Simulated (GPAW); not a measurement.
# Quasiparticle gap of LiF (P6_3mc) in GPAW, part 2 of 2

How does a plane-wave GW calculation on LiF (P6_3mc) run from the first input to the gap?

GPAW 26.7.0; LDA and many-body steps on it, plane waves. Known limits of the many-body steps: not at the basis limit; coarse k mesh.

So far. Step 3 (Bands along the symmetry lines): The gap is 7.558 eV, as in the run before at this level. Step 4 (Empty states on the mesh, 3×3×4 mesh, 98 bands): On this mesh the gap is 7.558 eV.

**5. Screening and self-energy, 3×3×4 mesh, 88 bands, screening to 100 eV**

G0W0 replaces the xc potential by the self-energy, built once from these orbitals. Only a window of levels is corrected, while the sums run over the empty bands that the input names.

This step: G0W0 on LDA, plane waves, PAW.

Input file run.py:

```python
import json
import numpy as np
from gpaw.mpi import world
from gpaw.response.g0w0 import G0W0

gw = G0W0('full.gpw',
    filename='gw',
    kpts=[0],
    bands=(6, 10),
    ecut=100,
    nbands=88,
    integrate_gamma='WS',
    ppa=True)
gw.calculate()
res = {mode: {k: v for k, v in r.items() if k != 'sigma_eskwn'}
       for mode, r in gw.all_results.items()}

if world.rank == 0:
    with open('result.json', 'w') as f:
        json.dump(res, f, default=lambda x: x.tolist())
```

The run is started by

```
$ mpirun -n 4 gpaw python run.py
```

Numbers of over 12 decimals in the logs are rounded to 6 here.

The program printed:

```text
Using integrator: PointIntegrator
FrequencyGridDescriptor(from 0.000+0.000j to 0.000+27.211j eV, 2 points)
Nonperiodic BCs:  [False False False]
Using integrator: PointIntegrator
FrequencyGridDescriptor(from 0.000+0.000j to 0.000+27.211j eV, 2 points)
Nonperiodic BCs:  [False False False]
  ___  _ _ _
 |   || | | |
 | | || | | |
 |__ ||_____|
 |___|

BZ k-points: Symmetries present (total): 6

  [... matrices ...]
36 k-points: 3 x 3 x 4 Monkhorst-Pack grid + [0.000000,0.000000,1/8]
10 k-points in the irreducible part of the Brillouin zone
       k-points in crystal coordinates                weights
   0:     0.00000000    0.00000000    0.00000000          1/36
   1:     0.00000000    0.00000000    0.25000000          2/36
   2:     0.00000000    0.00000000    0.50000000          1/36
   3:     0.33333333    0.00000000   -0.25000000          6/36
   4:     0.33333333    0.00000000    0.00000000          6/36
   5:     0.33333333    0.00000000    0.25000000          6/36
   6:     0.33333333    0.00000000    0.50000000          6/36
   7:     0.33333333    0.33333333    0.00000000          2/36
   8:     0.33333333    0.33333333    0.25000000          4/36
   9:     0.33333333    0.33333333    0.50000000          2/36

Distributing spins, k-points and bands (1 x 1 x 4) over 4 processes
Number of blocks: 1

Quasi particle states:
k-points (IBZ indices): [0]
Band range: (6, 10)
  [... matrices ...]
Computational parameters:
Plane wave cut-off: 100 eV
Number of bands: 88
Coulomb cutoff: None
Broadening: 0.1 eV

fxc modes: GW
Kernel: RPA
Using Godby-Needs plasmon-pole approximation:
  Fitting energy: i*E0, E0 = 1.000 Hartree
Summing all q:

Calculating screened Coulomb potential
No Coulomb truncation
FrequencyGridDescriptor(from 0.000+0.000j to 0.000+27.211j eV, 2 points)
Removing empty qpoint cache files...

Calculating chi0 body with:
    Ground state adapter containing:
    Number of spins: 1
    Number of kpoints: 36
    Number of irreducible kpoints: 10
    Number of completely occupied states: 8
    Number of partially occupied states: 8
    Occupied states memory: 1.107421875 M / cpu

    Linear response parametrization:
    q_c: [0.0, 0.0, 0.0]
    Number of frequency points: 2
    Planewave cutoff: 100.0
    Number of bands: 88
    Number of planewaves: 97
    Broadening (eta): 1e-06
    comm.size: 4
    kncomm.size: 4
    blockcomm.size: 1

    Memory estimate of potentially large arrays:
        chi0_wGG: 0.287140 M / cpu
Integrating chi0 body.

Symmetries of q_c:
    Direct symmetries (Uq -> q): 6
    Indirect symmetries (TUq -> q): 6
In total 12 allowed symmetries.

  [... matrices ...]
10 groups of equivalent kpoints. 72.222222% reduction.

Integral kind: response function
Integrating chi0 head and wings.

Symmetries of q_c:
    Direct symmetries (Uq -> q): 6
    Indirect symmetries (TUq -> q): 6
In total 12 allowed symmetries.

  [... matrices ...]
10 groups of equivalent kpoints. 72.222222% reduction.

Integral kind: response function wings

Calculating chi0 body with:
    Ground state adapter containing:
    Number of spins: 1
    Number of kpoints: 36
    Number of irreducible kpoints: 10
    Number of completely occupied states: 8
    Number of partially occupied states: 8
    Occupied states memory: 1.107421875 M / cpu

[... the further q-points ...]

Results:
f:      Occupation numbers
eps:     KS-eigenvalues [eV]
vxc:     KS vxc [eV]
exx:     Exact exchange [eV]
sigma:   Self-energies [eV]
dsigma:  Self-energy derivatives
Z:       Renormalization factors
qp:      QP-energies [eV]

k-point 0 (0): (0.000, 0.000, 0.000)                GW
band       f     eps     vxc     exx   sigma  dsigma       Z      qp
                                                                   GW
   6   1.000  -2.648 -23.948 -31.547   4.600  -0.217   0.822  -5.113
   7   1.000  -2.498 -24.114 -31.654   4.592  -0.217   0.822  -4.920
   8   0.000   5.061 -10.465  -5.568  -2.715  -0.114   0.897   7.019
   9   0.000   9.313 -13.007  -7.327  -2.607  -0.135   0.881  12.019
```

Run time: 12 s. Hardware: 4 MPI ranks of Intel Xeon Platinum 8375C at 2.90GHz (Ice Lake), shared host; peak memory 0.87 GiB; 48 s of CPU time.

This step gave:

* G0W0 gap on the points computed: 11.94 eV
* least direct G0W0 gap on the computed points: 11.94 eV
* Z at the valence top: 0.8219
* Z at the conduction bottom: 0.8975
* starting gap on the mesh: 7.558 eV
* k of the valence top: 0, 0, 0
* k of the conduction bottom: 0, 0, 0

The gap on the mesh goes from 7.56 eV to 11.94 eV, a correction of +4.38 eV.

Limits: finite bands, cutoff and mesh; coarse k mesh. v1 is the top filled band, c1 the lowest empty one. Levels before and after the correction, in eV, zero at the valence-band top of each column:

```csv
,conduction bottom,valence top
Kohn-Sham,7.56,0.00
G0W0,11.94,0.00
```

|  | level | energy (eV) |
| --- | --- | --- |
| Kohn-Sham | Γ v2 | -0.150 |
| Kohn-Sham | Γ v1 | 0.000 |
| Kohn-Sham | Γ c1 | 7.558 |
| Kohn-Sham | Γ c2 | 11.811 |
| G0W0 | Γ v2 | -0.193 |
| G0W0 | Γ v1 | 0.000 |
| G0W0 | Γ c1 | 11.939 |
| G0W0 | Γ c2 | 16.940 |

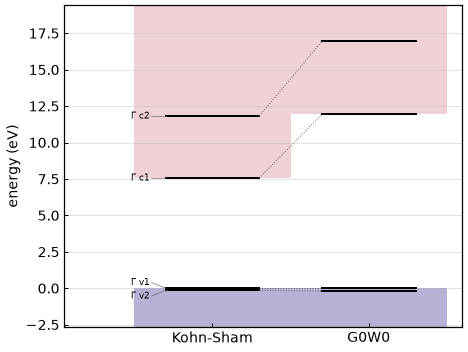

Levels before and after the correction. Shaded: valence and conduction bands.

**6. Where the time went**

Times are wall times on 4 MPI ranks of Intel Xeon Platinum 8375C at 2.90GHz (Ice Lake), shared host, good to a factor of about two.

| step | time | share | memory (GiB) |
| --- | --- | --- | --- |
| ground state | 7.2 s | 21 % | 0.66 |
| bands along the symmetry lines | 6.8 s | 20 % | 0.7 |
| empty states on the mesh | 8.1 s | 24 % | 1.2 |
| screening and self-energy | 12 s | 35 % | 0.87 |

**7. What came out**

* LDA gap: 7.56 eV, direct
* G0W0 gap on the mesh: 11.94 eV
* GW settings: 3×3×4 mesh, 88 bands, screening to 100 eV, Godby-Needs plasmon pole
* known limits: not at the basis limit; coarse k mesh

G0W0 moves the gap on the mesh from 7.56 eV to 11.94 eV (+4.38 eV), with Z of 0.82 and 0.90 at the edges. Only 1 of the mesh's irreducible points was corrected, so a valley elsewhere could overtake. Bands and cutoff are finite, so the gap is not at the basis limit. The miss can reach some tenths of an eV and take either sign; the mesh is an error of its own. These stock PAW sets were not made for GW. In the G0W0 run levels were corrected at 1 k point alone, so a gap called «on the mesh» is the least over those, and an edge elsewhere would be missed. The 3×3×4 mesh is coarse for this cell, which bears on the long-range parts of exchange and screening.

[Paths, hosts, dates, memory and timing lines, banners, echoed tables and standing remarks are left out of the program output.]

[Logs are printed without paths, hosts, clocks, repeated set-up lines and the standing remarks that a program may print on its own settings, such as how far it seeks lower states.]

[Runs of the session that timed out or met a known fault of the program may be left out.]

[Hosts, paths, dates, database ids (printed as entryN), source tags and the programs' standing remarks are cut or masked in the printed files.]
